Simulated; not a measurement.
Run report: C13H10N2 (charge −2), single-point calculation

- system: C13H10N2, charge −2
- method: RKS PBE0/def2-SVP

Some settings of this run were made unusual or wrong on purpose. The geometry comes from this level: r2SCAN-D4/def2-SVP. Figures and captions count atoms from 1; the log counts them from 0 in places.

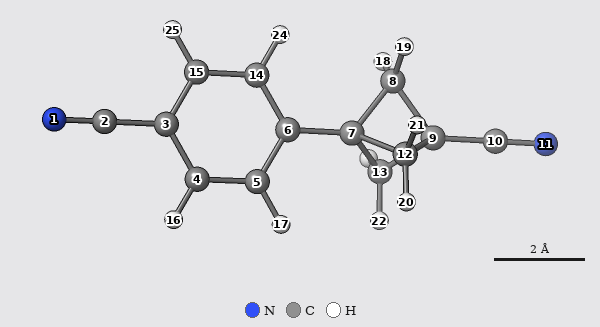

The input geometry (ball-and-stick view, seen at a tilt; atoms are numbered from 1 in the order of the input). Bond lengths as drawn: C–C 1.39 to 1.56 Å, C–H 1.09 to 1.10 Å and C–N 1.16 to 1.17 Å.

**The input**
```yaml
crystal:
  periodic: [false, false, false]
  atoms:
    - {symbol: N, position_ang: [5.925689, -0.642182, 0.078729]}
    - {symbol: C, position_ang: [4.766915, -0.515803, 0.068325]}
    - {symbol: C, position_ang: [3.344762, -0.361128, 0.053530]}
    - {symbol: C, position_ang: [2.635255, -0.459470, -1.160605]}
    - {symbol: C, position_ang: [1.252673, -0.308316, -1.168340]}
    - {symbol: C, position_ang: [0.548253, -0.058099, 0.022520]}
    - {symbol: C, position_ang: [-0.928944, 0.101436, -0.004407]}
    - {symbol: C, position_ang: [-1.870533, 0.379362, 1.200089]}
    - {symbol: C, position_ang: [-2.796083, 0.302109, -0.049908]}
    - {symbol: C, position_ang: [-4.230699, 0.456934, -0.078132]}
    - {symbol: N, position_ang: [-5.388068, 0.581185, -0.102556]}
    - {symbol: C, position_ang: [-1.745331, 1.171016, -0.798835]}
    - {symbol: C, position_ang: [-1.980184, -0.945725, -0.494129]}
    - {symbol: C, position_ang: [1.261972, 0.038103, 1.227056]}
    - {symbol: C, position_ang: [2.647180, -0.111324, 1.250170]}
    - {symbol: H, position_ang: [3.179790, -0.654401, -2.087709]}
    - {symbol: H, position_ang: [0.706517, -0.384868, -2.113594]}
    - {symbol: H, position_ang: [-1.989074, -0.431190, 1.936712]}
    - {symbol: H, position_ang: [-1.789329, 1.368857, 1.677546]}
    - {symbol: H, position_ang: [-1.741824, 1.085264, -1.896985]}
    - {symbol: H, position_ang: [-1.643966, 2.214163, -0.460667]}
    - {symbol: H, position_ang: [-1.992380, -1.172270, -1.572010]}
    - {symbol: H, position_ang: [-2.094954, -1.849668, 0.124340]}
    - {symbol: H, position_ang: [0.722709, 0.232443, 2.158945]}
    - {symbol: H, position_ang: [3.199653, -0.036470, 2.189925]}
basis:
  gaussian: {orbitals: def2-SVP, point_charges: [{charge: 0.50, position_ang: [10.361, 0.595, 0.112]}]}
total_charge: -2
hamiltonian: {xc: {name: PBE0}}
scf: {omitted_lower_state_checks: [starts]}
output: {forces: true}
```

Run as:
```bash
dft run in.yaml --threads 4 --pin off --events-out ev --progress --plain --max-ram 6963MiB
```

**The program's output**
```
Functional definition: PBE0
  name "PBE0"
  cite "Adamo & Barone, J. Chem. Phys. 110, 6158 (1999) doi:10.1063/1.478522"
  cite "Perdew, Burke & Ernzerhof, Phys. Rev. Lett. 77, 3865 (1996) doi:10.1103/PhysRevLett.77.3865"
  parent pbe
  parameter a = 0.25
  parameter kappa = 0.804
  parameter beta = 0.06672455060314922
  exchange = (1 - a)*pbe_x(kappa = kappa, mu = beta*pi^2/3) + a*exact_x
  correlation = pbe_c(beta = beta)
these checks for a lower state are left out or cut short: starts
2697 factors; integrals over basis functions are off by at most 1.4e-3 eV
mean field evaluation 1: about -16572.1839 eV, gradient 7.1e1 eV
mean field evaluation 2: about -16274.6810 eV, gradient 2.1e2 eV
mean field evaluation 4: about -16584.3577 eV, gradient 2.6e1 eV
mean field evaluation 8: about -16586.1095 eV, gradient 1.5e0 eV
mean field evaluation 16: about -16586.8641 eV, gradient 1.3e-2 eV
mean field -16586.86406576 eV, -609.5560114365 hartree, gradient 6.2e-5 eV, S^2 0.000000; 0 other end points of the search recorded, 0 dependent functions left out
the calculation of the forces begins
reference -16586.86410074 eV, -609.5560127219 hartree; 52, 52 occupied and 208, 208 virtual orbitals, 2697 factors
Total energy: -16586.86410074 eV, -609.5560127219 hartree
Atom 0 at     5.925689    -0.642182     0.078729 Å, force     3.614868    -0.304852     0.040827 eV/Å
Atom 1 at     4.766915    -0.515803     0.068325 Å, force    -4.830158     0.521941    -0.083160 eV/Å
Atom 2 at     3.344762    -0.361128     0.053530 Å, force     5.051485    -0.571808    -0.148915 eV/Å
Atom 3 at     2.635255    -0.459470    -1.160605 Å, force    -2.650730     0.073173    -1.530235 eV/Å
Atom 4 at     1.252673    -0.308316    -1.168340 Å, force     2.377969    -0.439566    -1.246534 eV/Å
Atom 5 at     0.548253    -0.058099     0.022520 Å, force    -3.541114     0.426379     0.216108 eV/Å
Atom 6 at    -0.928944     0.101436    -0.004407 Å, force     2.757070    -0.279121     0.179584 eV/Å
Atom 7 at    -1.870533     0.379362     1.200089 Å, force    -0.213146    -0.084394    -0.733639 eV/Å
Atom 8 at    -2.796083     0.302109    -0.049908 Å, force    -0.931603     0.101340    -0.003095 eV/Å
Atom 9 at    -4.230699     0.456934    -0.078132 Å, force     1.823508    -0.192111     0.053286 eV/Å
Atom 10 at    -5.388068     0.581185    -0.102556 Å, force    -1.821605     0.195860    -0.041394 eV/Å
Atom 11 at    -1.745331     1.171016    -0.798835 Å, force    -0.500433    -0.151271     0.266562 eV/Å
Atom 12 at    -1.980184    -0.945725    -0.494129 Å, force    -0.445172     0.322775     0.201183 eV/Å
Atom 13 at     1.261972     0.038103     1.227056 Å, force     2.428472    -0.101843     1.143007 eV/Å
Atom 14 at     2.647180    -0.111324     1.250170 Å, force    -2.790971     0.565930     1.750750 eV/Å
Atom 15 at     3.179790    -0.654401    -2.087709 Å, force     0.013040    -0.021274    -0.125655 eV/Å
Atom 16 at     0.706517    -0.384868    -2.113594 Å, force    -0.043061    -0.019723    -0.152483 eV/Å
Atom 17 at    -1.989074    -0.431190     1.936712 Å, force     0.018566    -0.016312    -0.002584 eV/Å
Atom 18 at    -1.789329     1.368857     1.677546 Å, force     0.021182     0.012062    -0.006071 eV/Å
Atom 19 at    -1.741824     1.085264    -1.896985 Å, force     0.006538     0.009092    -0.052566 eV/Å
Atom 20 at    -1.643966     2.214163    -0.460667 Å, force     0.008185     0.039604     0.021831 eV/Å
Atom 21 at    -1.992380    -1.172270    -1.572010 Å, force     0.003412    -0.024125    -0.046435 eV/Å
Atom 22 at    -2.094954    -1.849668     0.124340 Å, force     0.001306    -0.030115     0.030527 eV/Å
Atom 23 at     0.722709     0.232443     2.158945 Å, force    -0.044744     0.024678     0.145034 eV/Å
Atom 24 at     3.199653    -0.036470     2.189925 Å, force     0.006672     0.015506     0.126696 eV/Å
Dipole moment:    -2.332033     0.233275    -0.038785 e Å
Checks for a lower state left out: starts
```

**Outcome**

```csv
quantity,value
outcome,converged
total energy,−16586.8641 eV
SCF solution under orbital rotations,stable
largest force (length of the vector),5.086 eV/Å
hardware,"4 threads of Arm Neoverse V1, 23 GiB of memory available, shared host"
wall time,13 s (CPU time 49 s)
peak memory,1.1 GiB
```

The input was spoiled on purpose: charge. The run converged all the same; its numbers are those of the faulty input and shouldn't be used.
